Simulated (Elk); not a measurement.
**NiI2: spin-resolved bands and density of states**

How do the spin channels of NiI2 fill?

Program: Elk 11.2.3 (patched build). Level of theory: PBE with U = 6.00 eV on Ni d; all-electron APW+lo, Dirac cores, scalar-relativistic bands. Results are calculated unless marked as measured.

## Step 1: Set-up

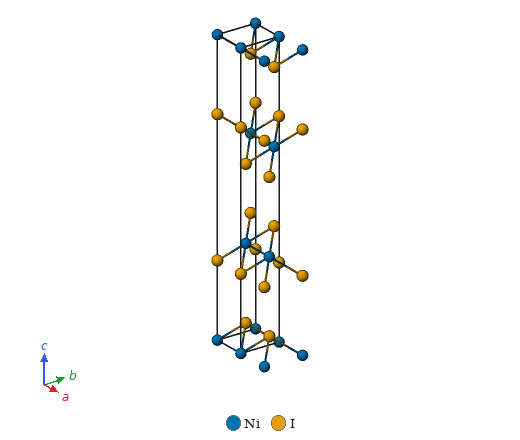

The cell as given, slightly off an axis (nickel blue, iodine orange). 2×1×1 cells are drawn. This picture shows the conventional cell, with its axes. Bonds to atoms that aren't drawn are left out. Some periodic images of atoms are drawn too.

Structure file:

```cif
data_structure
_symmetry_space_group_name_H-M 'R-3m:H'
_symmetry_Int_Tables_number 166
_cell_length_a 3.9280
_cell_length_b 3.9280
_cell_length_c 19.8085
_cell_angle_alpha 90.000
_cell_angle_beta 90.000
_cell_angle_gamma 120.000
_cell_volume 264.68
loop_
_atom_site_label
_atom_site_type_symbol
_atom_site_symmetry_multiplicity
_atom_site_Wyckoff_symbol
_atom_site_fract_x
_atom_site_fract_y
_atom_site_fract_z
_atom_site_occupancy
Ni1 Ni 3 a 0.00000 0.00000 0.00000 1
I1 I 6 c 0.33333 0.66667 0.92713 1
```

The cell comes from a database of computed structures and need not be the stable phase.

## Step 2: The magnetic state

Bands and densities of states are read from a converged potential, so the magnetic state comes first.

This is the lowest of the starts that converged (ferro +).

The last three numbers of an atom's line are a seed field in its sphere. It points against the wanted moment and shrinks by the factor reducebf each loop.

File elk.in:

```
tasks
  0

xctype
  20

rgkmax
  7.0

nempty
  8

swidth
  0.001837

reducebf
  0.6

epsengy
  1e-05

maxscl
  100

lmaxi
  3

lmaxo
  10

lmaxapw
  10

spinpol
  .true.

sppath
  './'

avec
  3.71142210877 2.14279068833 12.47754601664
  -3.71142210877 2.14279068833 12.47754601664
  0.00000000000 -4.28558137666 12.47754601664

atoms
  2
  'Ni.in'
  1
  0.0000000000 0.0000000000 0.0000000000   0.000000 0.000000 -0.200000
  'I.in'
  2
  0.2604615500 0.2604615500 0.2604615500   0.000000 0.000000 0.000000
  0.7395384500 0.7395384500 0.7395384500   0.000000 0.000000 0.000000

ngridk
  8 8 8

dft+u
  1 1
  1 2 0.220496 0.000000
```

Command:

```console
$ OMP_NUM_THREADS=16 elk
```

Numbers of over 12 decimals in the logs are rounded to 6 here.

Output:

```text
Warning(init1): few empty states an atom for a second variation :    8.000000000
 they are its basis, with spin, DFT+U, afieldc (12 by default), in Hartree-Fock and RDMFT; 30 and more for pressures
Warning(gndstate): core states of species 1 leak from the muffin-tin :   0.2722604833E-03
Warning(gndstate): core states of species 2 leak from the muffin-tin :   0.2011859244E-03

--- INFO.OUT ---
┌─────────────────────────┐
│ Elk code version 11.2.3 │
└─────────────────────────┘

All units are atomic (Hartree, Bohr, etc.)

┌─────────────────────────────────────────────────┐
│ Ground-state run starting from atomic densities │
└─────────────────────────────────────────────────┘

Lattice vectors :
   3.711422109       2.142790688       12.47754602
  -3.711422109       2.142790688       12.47754602
   0.000000000      -4.285581377       12.47754602

Species : 1 (Ni)
 parameters loaded from : Ni.in
 name : nickel
 nuclear charge    :   -28.00000000
 electronic charge :    28.00000000
 atomic mass :    106991.5231
 muffin-tin radius :    2.400000000
 number of radial points in muffin-tin :    993
 inner part over the whole radius :   0.9944305101E-02
 number on inner part of muffin-tin    :    701
 approximate nuclear radius :   0.7325707712E-04
 number of mesh points to nuclear radius :    335
 atomic positions (lattice), magnetic fields (Cartesian) :
  1 :   0.00000000  0.00000000  0.00000000    0.00000000  0.00000000 -0.20000000

Species : 2 (I)
 parameters loaded from : I.in
 name : iodine
 nuclear charge    :   -53.00000000
 electronic charge :    53.00000000
 atomic mass :    231332.6972
 muffin-tin radius :    2.600000000
 number of radial points in muffin-tin :   1193
 inner part over the whole radius :   0.9964907323E-02
 number on inner part of muffin-tin    :    851
 approximate nuclear radius :   0.9002358621E-04
 number of mesh points to nuclear radius :    431
 atomic positions (lattice), magnetic fields (Cartesian) :
  1 :   0.26046155  0.26046155  0.26046155    0.00000000  0.00000000  0.00000000
  2 :  -0.26046155 -0.26046155 -0.26046155    0.00000000  0.00000000  0.00000000

Total number of atoms per unit cell :    3
Total muffin-tin volume :    205.1501891
 ratio of muffin-tin to unit cell volume :   0.3445651818

Spin treatment :
 spin-polarised
 global magnetic field (Cartesian) :    0.000000000       0.000000000       0.000000000
 collinear magnetisation in z-direction

Number of Bravais lattice symmetries :    4
Number of crystal symmetries         :    4
Crystal has inversion symmetry
Real symmetric eigensolver will be used

k-point grid :      8     8     8
k-point offset :    0.000000000       0.000000000       0.000000000
k-point set is reduced with full crystal symmetry group
Total number of k-points :      150

Muffin-tin radius times maximum |G+k| :    7.000000000
 using average radius
Maximum |G+k| for APW functions       :    2.763157895
Maximum (1/2)|G+k|²                   :    3.817520776
Maximum |G| for potential and density :    12.00000000
Constant for pseudocharge density :    8
 order of it for each species :   15  15
 order of it for pair densities of each species (exact exchange by exxq0 0: 19) :    8  10
Radial integration step length :    1

G-vector grid sizes :     54    54    54
Number of G-vectors :    17345

Maximum angular momentum used for
 APW functions            :   10
 outer part of muffin-tin :   10
 inner part of muffin-tin :    3

Number of empty states         :     24
Total number of valence states :    100
Total number of core states    :     84

Third-order local-orbitals added for an l without core states : T
Total number of local-orbitals :     52

Exchange-correlation functional :     20     0     0
 Perdew-Burke-Ernzerhof, Phys. Rev. Lett. 77, 3865 (1996)
 gradient requirement :    1
 generalised gradient approximation (GGA)

DFT+U calculation
 fully localised limit (FLL)
 see Phys. Rev. B 52, R5467 (1995)
 species : 1 (Ni), l = 2, U =   0.22049600, J =   0.00000000

Smearing type :    3
 Fermi-Dirac
Smearing width :   0.1837000000E-02
Effective electronic temperature (K) :    580.0787206

Mixing type :    3
 Broyden mixing, J. Phys. A: Math. Gen. 17, L317 (1984)

Kohn-Sham potential initialised from atomic data

┌──────────────────────────────┐
│ Self-consistent loop started │
└──────────────────────────────┘

┌─────────────────┐
│ Loop number : 1 │
└─────────────────┘

Energies :
 Fermi                       :     0.16721085060390E-01
 sum of occupied eigenvalues :     -9570.8124755491
 electron kinetic            :      16640.964361555
 core electron kinetic       :      16098.541721151
 Coulomb                     :     -31972.975778078
 Coulomb potential           :     -25626.066476940
 nuclear-nuclear             :     -1406.6229503458
 electron-nuclear            :     -35533.508295069
 Hartree                     :      4967.1554673363
 Madelung                    :     -19159.942539609
 xc potential                :     -585.66537072230
 xc effective B-field        :    -0.16978978005372E-01
 external B-field            :      0.000000
 exchange                    :     -420.51680003454
 correlation                 :     -7.088559
 DFT+U                       :     0.903836
 electron entropic           :    -0.10159617552579E-02
 total energy                :     -15758.713956066
 (external B-field energy excluded from total)

Density of states at Fermi energy :    92.55308531
 (states/Hartree/unit cell)

Estimated indirect band gap :   0.1030462282E-03
 from k-point 1 to k-point 78
Estimated direct band gap   :   0.3376495209E-02
 at k-point 28

Charges :
 core                        :    84.00000000
 valence                     :    50.00000000
 interstitial                :    4.917303813
 muffin-tins (core leakage)
  species : 1 (Ni)
   atom 1                    :    27.88997660     (  0.2608794761E-03)
  species : 2 (I)
   atom 1                    :    50.59635979     (  0.2032925198E-03)
   atom 2                    :    50.59635979     (  0.2032925198E-03)
 total in muffin-tins        :    129.0826962
 total calculated charge     :    133.9993323
 total charge                :    134.0000000
 error                       :   0.6677062213E-03

Moments :
 interstitial                :   0.1786640772
 muffin-tins
  species : 1 (Ni)
   atom 1                    :   0.6916402972
  species : 2 (I)
   atom 1                    :   0.2385612190
   atom 2                    :   0.2385612190
 total in muffin-tins        :    1.168762735
 total moment                :    1.347426812

[... earlier loops left out ...]

┌──────────────────┐
│ Loop number : 31 │
└──────────────────┘

Energies :
 Fermi                       :     0.167267
 sum of occupied eigenvalues :     -9553.4963097257
 electron kinetic            :      16635.643096901
 core electron kinetic       :      16097.805279231
 Coulomb                     :     -31968.341205268
 Coulomb potential           :     -25632.096076902
 nuclear-nuclear             :     -1406.6229503458
 electron-nuclear            :     -35517.862938899
 Hartree                     :      4956.1446839766
 Madelung                    :     -19152.293166817
 xc potential                :     -556.96098766464
 xc effective B-field        :    -0.82342005484745E-01
 external B-field            :      0.000000
 exchange                    :     -419.93561297499
 correlation                 :     -7.072676
 DFT+U                       :     0.830753
 electron entropic           :    -0.64110889737601E-09
 total energy                :     -15758.875643750
 (external B-field energy excluded from total)

Density of states at Fermi energy :   0.1057910021E-04
 (states/Hartree/unit cell)

Estimated indirect band gap :   0.5764646870E-01
 from k-point 110 to k-point 17
Estimated direct band gap   :   0.6431803622E-01
 at k-point 124

Charges :
 core                        :    84.00000000
 valence                     :    50.00000000
 interstitial                :    5.003710778
 muffin-tins (core leakage)
  species : 1 (Ni)
   atom 1                    :    26.98933398     (  0.2722604833E-03)
  species : 2 (I)
   atom 1                    :    51.00347762     (  0.2011859244E-03)
   atom 2                    :    51.00347762     (  0.2011859244E-03)
 total in muffin-tins        :    128.9962892
 total calculated charge     :    133.9993256
 total charge                :    134.0000000
 error                       :   0.6744011364E-03

Moments :
 interstitial                :  -0.1451818936
 muffin-tins
  species : 1 (Ni)
   atom 1                    :   -1.513340160
  species : 2 (I)
   atom 1                    :  -0.1707389406
   atom 2                    :  -0.1707389406
 total in muffin-tins        :   -1.854818041
 total moment                :   -1.999999934

┌──────────────────────────────┐
│ Self-consistent loop stopped │
└──────────────────────────────┘

Warning : core states of species 1 leak from the muffin-tin :   0.2722604833E-03

Warning : core states of species 2 leak from the muffin-tin :   0.2011859244E-03

Wrote STATE.OUT
```

Elapsed: 13 min, on 16 threads of Arm Neoverse V2, shared host; peak memory 2.2 GiB.

Spin moment in the muffin-tin sphere by atom:

```tsv
atom	spin moment in the muffin-tin sphere (μB)
Ni1	-1.51
I2	-0.17
I3	-0.17
```

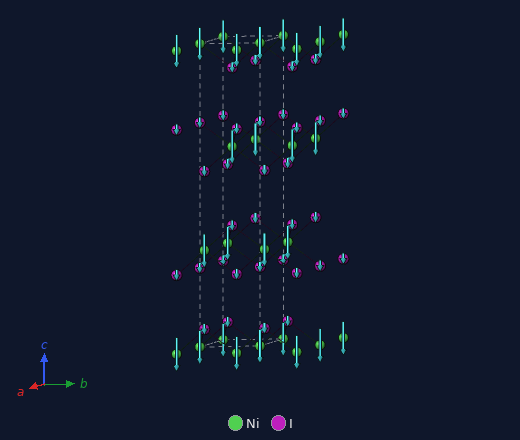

Spin moment in the muffin-tin sphere as arrows, the longest 1.51 μB. Up and down stand for the sign. Arrows give size and sign along the axis of quantisation, drawn up and down the page. Each arrow also spans its atom, so small moments look longer than they are. Bonds to atoms that aren't drawn are left out. 2×2×1 conventional cells are drawn. Some periodic images of atoms are drawn too.

This step gave:

```yaml
density_of_states_at_the_fermi_level: 3.89e-7 states/eV/cell
moment_between_the_spheres: -0.1452 μB
magnetization: -2 μB
final_state: ferromagnetic
```

The seeded moments ended reversed as a whole, which leaves the pattern as it was.

## Step 3: Bands and density of states

The potential is kept. Point names follow a standard table for this cell's lattice and can differ from other conventions. The density of states is interpolated from the levels on the mesh (so its value at the Fermi level can differ from the smeared one of the ground-state run), and the bands are solved anew along a path of special points.

Edit elk.in of step 2 so:

```diff
@@ -1,3 +1,7 @@
 tasks
-  0
+  10
+  20
+  15
+  33
+  73
 
@@ -48,3 +52,3 @@
   1
-  0.0000000000 0.0000000000 0.0000000000   0.000000 0.000000 -0.200000
+  0.0000000000 0.0000000000 0.0000000000   0.000000 0.000000 -0.000200
   'I.in'
@@ -60 +64,22 @@
   1 2 0.220496 0.000000
+
+wplot
+  300 60 1
+  -0.35000 0.25000
+
+plot1d
+  7 84
+  0.00000000 0.00000000 0.00000000
+  0.50000000 0.50000000 0.50000000
+  0.81367213 0.18632787 0.50000000
+  0.49999999 -0.18632785 0.18632786
+  0.50000000 0.00000001 -0.00000001
+  0.00000000 0.00000000 0.00000000
+  0.34316392 -0.34316392 0.00000000
+
+plot3d
+  0 0 0
+  1 0 0
+  0 1 0
+  0 0 1
+  35 35 35
```

Command:

```console
$ OMP_NUM_THREADS=16 elk
```

Output:

```text
┌─────────────────────────────────┐
│ Elk code version 11.2.3 started │
└─────────────────────────────────┘

Info(readinput): the functional depends on the density's gradient
 muffin-tin radial points multiplied by    2.00000
 (not where nrmtscf is given)

┌───────────────────┐
│ Current task : 10 │
└───────────────────┘

Info(writedos):
 Total density of states written to TDOS.OUT

 Partial density of states written to PDOS_Sss_Aaaaa.OUT
 for all species and atoms

 Spin-quantisation axis :    0.000000000       0.000000000       1.000000000

 Eigenvalues of a random matrix symmetrised with the site
 symmetries in the Yₗₘ basis written to ELMIREP.OUT for all
 species and atoms. Degenerate eigenvalues correspond to
 irreducible representations of each site symmetry group

 Interstitial density of states written to IDOS.OUT

 Fermi energy is at zero in plots

 DOS units are states/Hartree/unit cell

┌───────────────────┐
│ Current task : 20 │
└───────────────────┘

Info(bandstr):
 Band structure plot written to BAND.OUT

 Fermi energy is at zero in plot

 Vertex location lines written to BANDLINES.OUT

┌───────────────────┐
│ Current task : 15 │
└───────────────────┘

Warning(init1): few empty states an atom for a second variation :    8.000000000
 they are its basis, with spin, DFT+U, afieldc (12 by default), in Hartree-Fock and RDMFT; 30 and more for pressures

Info(writelsj):
 muffin-tin L, S and J expectation values written to LSJ.OUT

┌───────────────────┐
│ Current task : 33 │
└───────────────────┘

Info(rhoplot): 3D density plot written to RHO3D.OUT

┌───────────────────┐
│ Current task : 73 │
└───────────────────┘

Info(vecplot):
 3D magnetisation density written to MAG3D.OUT

┌──────────────────┐
│ Elk code stopped │
└──────────────────┘
```

The job ended after 76 s (16 threads; peak memory 2.8 GiB).

Electronic bands along the path, in eV, zero at the Fermi level; # counts the bands kept:

```tsv
point	up #7	up #8	up #9	up #10	down #7	down #9	down #10	down #11
Γ	-1.04	-1.04	-0.85	1.41	-1.21	-1.01	-0.99	-0.99
T	-2.34	-1.12	-1.12	1.45	-2.52	-1.29	-0.92	-0.92
H2	-3.38	-2.35	-2.29	1.05	-4.24	-3.45	-1.60	-1.55
H0	-3.38	-2.35	-2.29	1.05	-4.24	-3.45	-1.60	-1.55
L	-2.79	-2.47	-2.39	1.14	-4.83	-2.94	-1.80	-1.18
Γ	-1.04	-1.04	-0.85	1.41	-1.21	-1.01	-0.99	-0.99
S0	-3.41	-2.35	-2.32	1.02	-4.12	-3.51	-1.62	-1.55
```

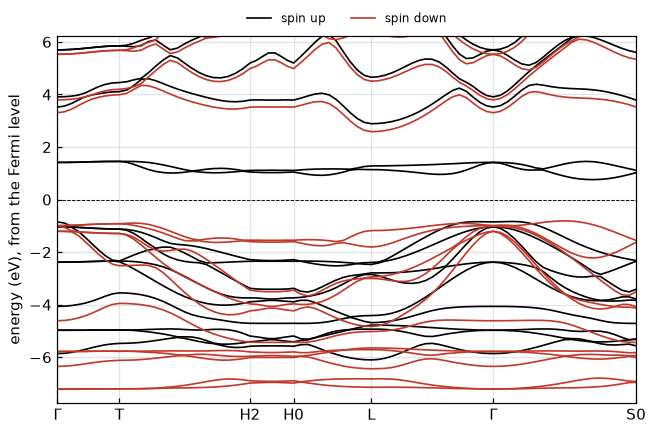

Electronic bands along the path; the two colours are the two spins.

The density of states has structure finer than the step of the table below, so its rows give means over 1 eV, whole bins alone (the curve runs from -9.52 to 6.75 eV). Peaks (eV: height): up -5.0: 5.82, -4.6: 2.84, 1.0: 4.10, 1.3: 5.21; down -7.1: 7.46, -6.9: 3.67, -6.1: 3.62, -5.8: 9.37; Ni1 d up -5.0: 4.66, -4.6: 1.75, 1.0: 2.97, 1.3: 3.59; Ni1 d down -7.1: 6.47, -6.9: 3.01, -6.1: 2.44, -5.8: 8.22; I2 p up -2.8: 0.676, -2.4: 0.728, -2.1: 0.622, 1.3: 0.479.

The density of states by energy, zero at the Fermi level; means over each step; values in states/eV/cell:

```tsv
energy (eV)	up	down	Ni1 d up	Ni1 d down	I2 p up	I2 p down
-8	0	0	0	0	0	0
-7	0	2.00	0	1.70	0	0.0600
-6	0.801	3.00	0.269	2.38	0.107	0.0994
-5	2.69	1.08	1.85	0.308	0.161	0.164
-4	1.43	0.916	0.551	0.127	0.210	0.201
-3	1.90	1.35	0.296	0.0721	0.474	0.364
-2	1.88	1.21	0.308	0.0730	0.515	0.362
-1	0.301	1.45	0.0156	0.111	0.0988	0.475
0	0	0	0	0	0	0
1	1.99	0	1.41	0	0.150	0
2	0.0104	0.0295	0.00564	3.9e-4	0.00105	0.00131
3	0.346	0.608	0.00944	0.00852	0.0203	0.0424
4	0.665	0.391	0.0140	0.00474	0.0491	0.0281
5	0.867	1.08	0.0206	0.0189	0.0213	0.0259
6	1.47	1.51	0.0362	0.0303	0.0519	0.0522
```

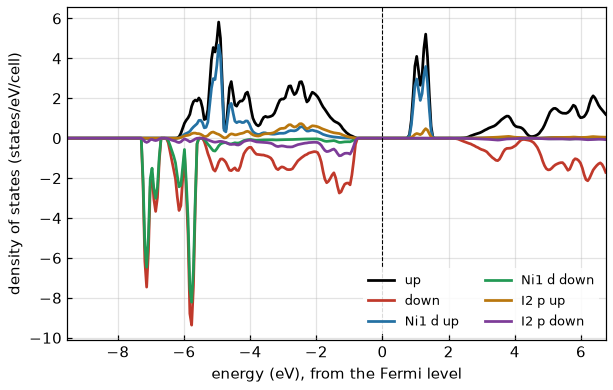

Density of states, plotted against energy. Down spins are drawn negative.

## Step 4: Results

```json
{"state": "ferromagnetic", "largest moment": "1.51 μB"}
```

Right at the Fermi level (the table gives means over its steps) the density of states is 0 states/eV a cell for spin up and 0 for spin down: a gap in both channels. Within the window shown, the centres of the Ni1 d states of the two spins lie 3.2 eV apart, a rough measure of the splitting of the spins, to which the U adds. The state is the lowest of the starts that converged. These are Kohn–Sham levels without spin–orbit coupling.

[Logs and program files are shortened in this print: banners, set-up blocks, solver, clock and traceback lines can be left out without a mark of their own.]

[Logs are printed without paths, hosts, clocks, repeated set-up lines and the standing remarks that a program may print on its own settings, such as how far it seeks lower states.]

[Hosts, paths, dates, database ids (printed as entryN), source tags and the programs' standing remarks are cut or masked in the printed files.]

[Where a cell is said to come from a database of computed structures, the database is the Materials Project.]
